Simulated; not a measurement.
# Molecular dynamics, with input and output: C5H5F3 (part 1 of 3)

The run: molecular dynamics of C5H5F3, SMILES FC1=CCCC1(F)F. Method and program: RKS BLYP/6-31G*.

The geometry comes from this level: PBE0-D4/def2-TZVP.

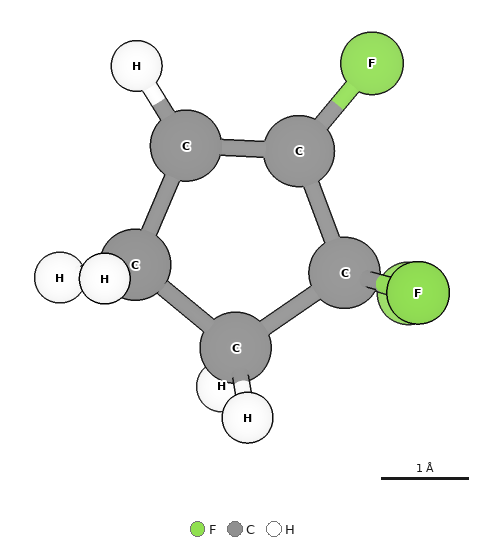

Figure 1. The starting structure (ball-and-stick view, seen at a tilt). Bond lengths as drawn: C–C 1.32 to 1.54 Å, C–F 1.32 to 1.37 Å and C–H 1.08 to 1.09 Å.

### The input
```yaml
crystal:
  periodic: [false, false, false]
  atoms:
    - {symbol: F, position_ang: [-1.453254, -0.639504, 2.090382]}
    - {symbol: C, position_ang: [-0.710835, -0.441077, 1.013835]}
    - {symbol: C, position_ang: [-0.212267, -1.355064, 0.198674]}
    - {symbol: C, position_ang: [0.603480, -0.719134, -0.882860]}
    - {symbol: C, position_ang: [0.382570, 0.793337, -0.695810]}
    - {symbol: C, position_ang: [-0.320389, 0.954150, 0.643297]}
    - {symbol: F, position_ang: [0.493995, 1.496254, 1.595656]}
    - {symbol: F, position_ang: [-1.396041, 1.783143, 0.574337]}
    - {symbol: H, position_ang: [-0.350509, -2.422627, 0.307889]}
    - {symbol: H, position_ang: [1.658870, -0.989559, -0.778908]}
    - {symbol: H, position_ang: [0.292695, -1.053690, -1.875929]}
    - {symbol: H, position_ang: [1.306891, 1.369724, -0.705742]}
    - {symbol: H, position_ang: [-0.274705, 1.189345, -1.470121]}
basis:
  gaussian: {orbitals: "6-31G*"}
hamiltonian: {xc: {name: BLYP}}
md: {timestep: 1 fs, n_steps: 30, ensemble: nvt_nose_hoover, temperature: 1500, initial_velocities: maxwell_boltzmann, seed: 9}
```

Hardware: 4 threads of Arm Neoverse V2, 23 GiB of memory available, shared host.

Command:
```bash
dft run in.yaml --threads 4 --pin off --events-out ev --progress --plain --max-ram 11315MiB
```

### Log
```
Functional definition: BLYP
  name "BLYP"
  cite "Becke, Phys. Rev. A 38, 3098 (1988) doi:10.1103/PhysRevA.38.3098"
  cite "Lee, Yang & Parr, Phys. Rev. B 37, 785 (1988) doi:10.1103/PhysRevB.37.785"
  parameter beta = 0.0042
  parameter a = 0.04918
  parameter b = 0.132
  parameter c = 0.2533
  parameter d = 0.349
  exchange = b88_x(beta = beta)
  correlation = lyp_c(a = a, b = b, c = c, d = d)
1419 factors; their error is unknown
mean field evaluation 1: about -13403.6425 eV, gradient 6.4e1 eV
mean field evaluation 2: about -13390.8316 eV, gradient 9.4e1 eV
mean field evaluation 4: about -13412.7160 eV, gradient 7.4e0 eV
mean field evaluation 8: about -13412.8380 eV, gradient 1.5e-1 eV
mean field evaluation 16: about -13412.7031 eV, gradient 5.9e-3 eV
mean field -13412.70306077 eV, -492.9077460266 hartree, gradient 3.9e-5 eV, S^2 0.000000; 0 other end points of the search recorded, 0 dependent functions left out
the calculation of the forces begins
reference -13412.70329885 eV, -492.9077547760 hartree; 31, 31 occupied and 99, 99 virtual orbitals, 1419 factors
md step     0: t =     0.00 fs  T =  1500.0 K  F+E_penalty+E_count = -13412.70306077 eV  E_kin = 2.132790 eV  conserved = -13410.57027079 eV  (31 SCF iters)
these checks for a lower state are left out or cut short: starts, cluster_reference, orbital_swaps, neighbouring_geometries, increment
1419 factors; their error is unknown
mean field -13412.62158934 eV, -492.9047520069 hartree, gradient 1.0e-5 eV, S^2 0.000000; 0 other end points of the search recorded, 0 dependent functions left out
the calculation of the forces begins
reference -13412.62182871 eV, -492.9047608036 hartree; 31, 31 occupied and 99, 99 virtual orbitals, 1419 factors
md step     1: t =     1.00 fs  T =  1444.1 K  F+E_penalty+E_count = -13412.62158934 eV  E_kin = 2.053299 eV  conserved = -13410.56829182 eV  (33 SCF iters)
[... from here on the SCF iterations and repeated set-up lines of each step are left out, up to the last step ...]
md step     2: t =     2.00 fs  T =  1278.9 K  F+E_penalty+E_count = -13412.38243147 eV  E_kin = 1.818364 eV  conserved = -13410.56408846 eV  (33 SCF iters)
md step     3: t =     3.00 fs  T =  1051.9 K  F+E_penalty+E_count = -13412.05470144 eV  E_kin = 1.495669 eV  conserved = -13410.55911891 eV  (33 SCF iters)
md step     4: t =     4.00 fs  T =   819.8 K  F+E_penalty+E_count = -13411.71988762 eV  E_kin = 1.165592 eV  conserved = -13410.55451280 eV  (33 SCF iters)
md step     5: t =     5.00 fs  T =   632.0 K  F+E_penalty+E_count = -13411.45036725 eV  E_kin = 0.898653 eV  conserved = -13410.55212553 eV  (33 SCF iters)
md step     6: t =     6.00 fs  T =   514.8 K  F+E_penalty+E_count = -13411.28359900 eV  E_kin = 0.731976 eV  conserved = -13410.55228029 eV  (33 SCF iters)
md step     7: t =     7.00 fs  T =   469.7 K  F+E_penalty+E_count = -13411.21977270 eV  E_kin = 0.667866 eV  conserved = -13410.55286811 eV  (33 SCF iters)
md step     8: t =     8.00 fs  T =   492.6 K  F+E_penalty+E_count = -13411.25189351 eV  E_kin = 0.700449 eV  conserved = -13410.55279726 eV  (34 SCF iters)
md step     9: t =     9.00 fs  T =   579.9 K  F+E_penalty+E_count = -13411.37776573 eV  E_kin = 0.824511 eV  conserved = -13410.55514815 eV  (33 SCF iters)
md step    10: t =    10.00 fs  T =   705.0 K  F+E_penalty+E_count = -13411.55981200 eV  E_kin = 1.002381 eV  conserved = -13410.56008406 eV  (34 SCF iters)
md step    11: t =    11.00 fs  T =   819.7 K  F+E_penalty+E_count = -13411.72466159 eV  E_kin = 1.165460 eV  conserved = -13410.56287117 eV  (34 SCF iters)
md step    12: t =    12.00 fs  T =   890.7 K  F+E_penalty+E_count = -13411.82479607 eV  E_kin = 1.266448 eV  conserved = -13410.56326914 eV  (33 SCF iters)
md step    13: t =    13.00 fs  T =   909.1 K  F+E_penalty+E_count = -13411.84913738 eV  E_kin = 1.292597 eV  conserved = -13410.56288380 eV  (33 SCF iters)
md step    14: t =    14.00 fs  T =   880.7 K  F+E_penalty+E_count = -13411.80503023 eV  E_kin = 1.252175 eV  conserved = -13410.56071620 eV  (34 SCF iters)
md step    15: t =    15.00 fs  T =   828.2 K  F+E_penalty+E_count = -13411.72582836 eV  E_kin = 1.177564 eV  conserved = -13410.55767591 eV  (33 SCF iters)
md step    16: t =    16.00 fs  T =   781.4 K  F+E_penalty+E_count = -13411.65629875 eV  E_kin = 1.111008 eV  conserved = -13410.55626784 eV  (34 SCF iters)
md step    17: t =    17.00 fs  T =   755.3 K  F+E_penalty+E_count = -13411.61801837 eV  E_kin = 1.073883 eV  conserved = -13410.55671411 eV  (34 SCF iters)
md step    18: t =    18.00 fs  T =   747.9 K  F+E_penalty+E_count = -13411.60612268 eV  E_kin = 1.063437 eV  conserved = -13410.55693964 eV  (56 SCF iters)
md step    19: t =    19.00 fs  T =   756.2 K  F+E_penalty+E_count = -13411.61619126 eV  E_kin = 1.075140 eV  conserved = -13410.55709160 eV  (33 SCF iters)
md step    20: t =    20.00 fs  T =   774.6 K  F+E_penalty+E_count = -13411.64246946 eV  E_kin = 1.101404 eV  conserved = -13410.55903509 eV  (33 SCF iters)
md step    21: t =    21.00 fs  T =   787.0 K  F+E_penalty+E_count = -13411.65893924 eV  E_kin = 1.119029 eV  conserved = -13410.55995924 eV  (33 SCF iters)
md step    22: t =    22.00 fs  T =   785.0 K  F+E_penalty+E_count = -13411.65303576 eV  E_kin = 1.116117 eV  conserved = -13410.55917118 eV  (34 SCF iters)
md step    23: t =    23.00 fs  T =   771.4 K  F+E_penalty+E_count = -13411.63269441 eV  E_kin = 1.096874 eV  conserved = -13410.56036556 eV  (33 SCF iters)
md step    24: t =    24.00 fs  T =   737.0 K  F+E_penalty+E_count = -13411.58295783 eV  E_kin = 1.047937 eV  conserved = -13410.56189523 eV  (33 SCF iters)
md step    25: t =    25.00 fs  T =   671.4 K  F+E_penalty+E_count = -13411.48596052 eV  E_kin = 0.954674 eV  conserved = -13410.56044387 eV  (33 SCF iters)
md step    26: t =    26.00 fs  T =   589.2 K  F+E_penalty+E_count = -13411.36401878 eV  E_kin = 0.837786 eV  conserved = -13410.55753555 eV  (32 SCF iters)
md step    27: t =    27.00 fs  T =   520.0 K  F+E_penalty+E_count = -13411.26172289 eV  E_kin = 0.739372 eV  conserved = -13410.55564182 eV  (34 SCF iters)
md step    28: t =    28.00 fs  T =   487.1 K  F+E_penalty+E_count = -13411.21188354 eV  E_kin = 0.692626 eV  conserved = -13410.55445186 eV  (34 SCF iters)
md step    29: t =    29.00 fs  T =   507.6 K  F+E_penalty+E_count = -13411.23754311 eV  E_kin = 0.721695 eV  conserved = -13410.55302262 eV  (34 SCF iters)
these checks for a lower state are left out or cut short: starts, cluster_reference, orbital_swaps, neighbouring_geometries, increment
1419 factors; their error is unknown
mean field evaluation 256: about -13411.3594 eV, gradient 4.4e-4 eV
mean field -13411.35941575 eV, -492.8583679830 hartree, gradient 1.2e-5 eV, S^2 0.000000; 0 other end points of the search recorded, 0 dependent functions left out
the calculation of the forces begins
reference -13411.35966235 eV, -492.8583770454 hartree; 31, 31 occupied and 99, 99 virtual orbitals, 1419 factors
1419 factors; their error is unknown
mean field evaluation 288: about -13411.3594 eV, gradient 9.5e-6 eV
mean field -13411.35941575 eV, -492.8583679830 hartree, gradient 1.2e-5 eV, S^2 0.000000; 1 other end points of the search recorded, 0 dependent functions left out
the calculation of the forces begins
reference -13411.35966235 eV, -492.8583770454 hartree; 31, 31 occupied and 99, 99 virtual orbitals, 1419 factors
md step    30: t =    30.00 fs  T =   594.0 K  F+E_penalty+E_count = -13411.35941575 eV  E_kin = 0.844620 eV  conserved = -13410.55427297 eV  (56 SCF iters)
```

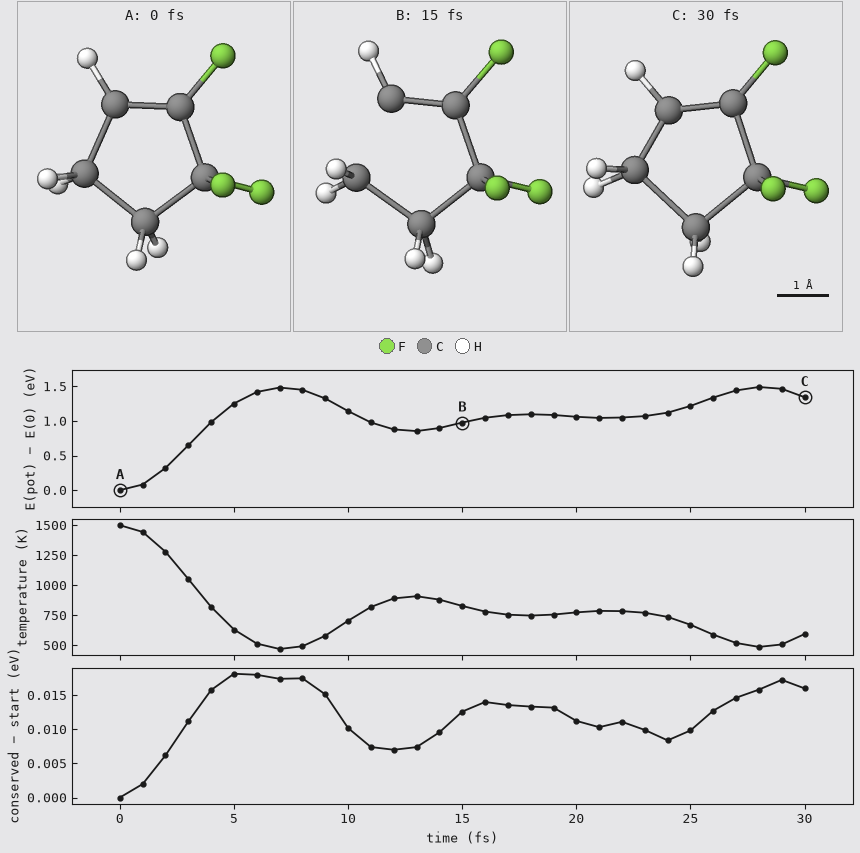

Figure 2. Frames of the molecular dynamics (ball-and-stick, seen at a tilt) above the curves, on which the letters mark them. The trajectory kept here has 31 frames over 30 fs. The temperature starts at 1500 K, ranges from 470 to 1500 K and averages 693 K over the second half. The potential energy ends 1.344 eV above its first value. The conserved quantity stays within 0.018 eV. After an unweighted best fit of the last frame on the first, the root-mean-square displacement is 0.20 Å.

```
Total energy: -13411.35966235 eV, -492.8583770454 hartree
Atom 0 at    -1.401738    -0.661686     2.205143 Å, force    -0.504396    -0.576787    -0.019476 eV/Å
Atom 1 at    -0.772919    -0.494984     1.047630 Å, force     1.707396     1.486598    -2.800280 eV/Å
Atom 2 at    -0.382267    -1.298533    -0.012552 Å, force    -1.470924    -0.435043     4.394057 eV/Å
Atom 3 at     0.663909    -0.795614    -0.795173 Å, force     3.988534     2.640442    -3.837204 eV/Å
Atom 4 at     0.505505     0.865402    -0.699171 Å, force    -2.422699    -3.066930     0.587495 eV/Å
Atom 5 at    -0.326918     0.952171     0.656188 Å, force     0.123028     0.274747    -0.798809 eV/Å
Atom 6 at     0.546378     1.547796     1.546268 Å, force    -0.426919     0.057729     0.899959 eV/Å
Atom 7 at    -1.494346     1.771861     0.566186 Å, force     0.999338    -0.411148     0.142650 eV/Å
Atom 8 at    -0.374462    -2.340048     0.007928 Å, force    -0.994844    -2.225932     0.218203 eV/Å
Atom 9 at     1.720992    -1.161939    -0.592647 Å, force    -0.727295     0.364644     1.050189 eV/Å
Atom 10 at     0.710342    -1.185337    -1.875998 Å, force    -0.916324     0.786663     0.641759 eV/Å
Atom 11 at     1.359836     1.532056    -0.672971 Å, force     0.282723     0.027482    -0.305148 eV/Å
Atom 12 at    -0.230595     0.952636    -1.511827 Å, force     0.362383     1.077534    -0.173397 eV/Å
Dipole moment:     0.265970    -0.362163    -0.342666 e Å
```

### Trajectory as extended XYZ (Å, eV, eV/Å), 31 frames, from step=0 to step=30
```
13
Properties=species:S:1:pos:R:3:forces:R:3 step=0 time_fs=0.0 energy=-13412.70306 temperature=1500.0
F    -1.4533   -0.6395    2.0904   -0.7399  -0.1930   1.0714
C    -0.7108   -0.4411    1.0138    0.0351   0.4337  -0.0783
C    -0.2123   -1.3551    0.1987    0.1317  -0.8033  -0.2942
C     0.6035   -0.7191   -0.8829    0.2025  -0.2387  -0.2706
C     0.3826    0.7933   -0.6958    0.1425   0.2732  -0.3097
C    -0.3204    0.9542    0.6433    0.0779  -0.4067  -0.2158
F     0.4940    1.4963    1.5957    0.8045   0.4365   0.8872
F    -1.3960    1.7831    0.5743   -1.0708   0.7367  -0.1032
H    -0.3505   -2.4226    0.3079   -0.0275  -0.3497   0.0137
H     1.6589   -0.9896   -0.7789    0.3798  -0.1022  -0.0174
H     0.2927   -1.0537   -1.8759   -0.0566  -0.1331  -0.3681
H     1.3069    1.3697   -0.7057    0.3060   0.2056  -0.0392
H    -0.2747    1.1893   -1.4701   -0.1852   0.1410  -0.2758
13
Properties=species:S:1:pos:R:3:forces:R:3 step=1 time_fs=1.0 energy=-13412.62159 temperature=1444.1
F    -1.4505   -0.6408    2.0963   -0.7969  -0.1660   1.0879
C    -0.7168   -0.4422    1.0155    0.3137   0.4386  -0.3168
C    -0.2247   -1.3684    0.2011    0.1815  -1.2290  -0.5702
C     0.6081   -0.7071   -0.8838    0.4320  -0.7055  -0.0232
C     0.3785    0.7891   -0.6957    0.6781   0.7266  -0.1993
C    -0.3181    0.9664    0.6428   -0.1758  -1.1848  -0.3078
F     0.4959    1.4968    1.5909    0.9124   0.5813   0.9872
F    -1.3969    1.7798    0.5737   -1.2048   0.9478  -0.0934
H    -0.4180   -2.4592    0.3150    0.2722   0.6597  -0.1511
H     1.6807   -0.9250   -0.8257    0.3409  -0.2781   0.5064
H     0.3955   -1.0252   -1.8994   -0.6305  -0.2714  -0.5253
H     1.3363    1.3354   -0.6579   -0.1505   0.1532  -0.2349
H    -0.2484    1.1767   -1.4985   -0.1725   0.3275  -0.1594
13
Properties=species:S:1:pos:R:3:forces:R:3 step=2 time_fs=2.0 energy=-13412.38243 temperature=1278.9
F    -1.4481   -0.6421    2.1027   -0.8245  -0.1297   1.0645
C    -0.7226   -0.4429    1.0169    0.5617   0.3493  -0.5349
C    -0.2369   -1.3827    0.2030    0.1833  -1.3035  -0.7611
C     0.6130   -0.6957   -0.8847    0.7580  -1.2862  -0.2263
C     0.3749    0.7854   -0.6957    1.1309   1.2040  -0.1709
C    -0.3160    0.9777    0.6420   -0.4079  -1.8481  -0.3930
F     0.4983    1.4977    1.5867    0.9927   0.7076   1.0668
F    -1.3983    1.7769    0.5731   -1.3083   1.1290  -0.0790
H    -0.4829   -2.4895    0.3207    0.5709   1.3411  -0.2754
H     1.7057   -0.8631   -0.8676    0.1237  -0.4431   0.9906
H     0.4923   -0.9993   -1.9279   -1.0762  -0.2952  -0.2989
H     1.3642    1.3025   -0.6124   -0.6162   0.1295  -0.4449
H    -0.2238    1.1672   -1.5284   -0.0880   0.4453   0.0625
```

The run behind this (13 atoms in its input) took 49 s (wall time) on 4 threads of Arm Neoverse V2. The machine was shared with other jobs. The program was a development build.
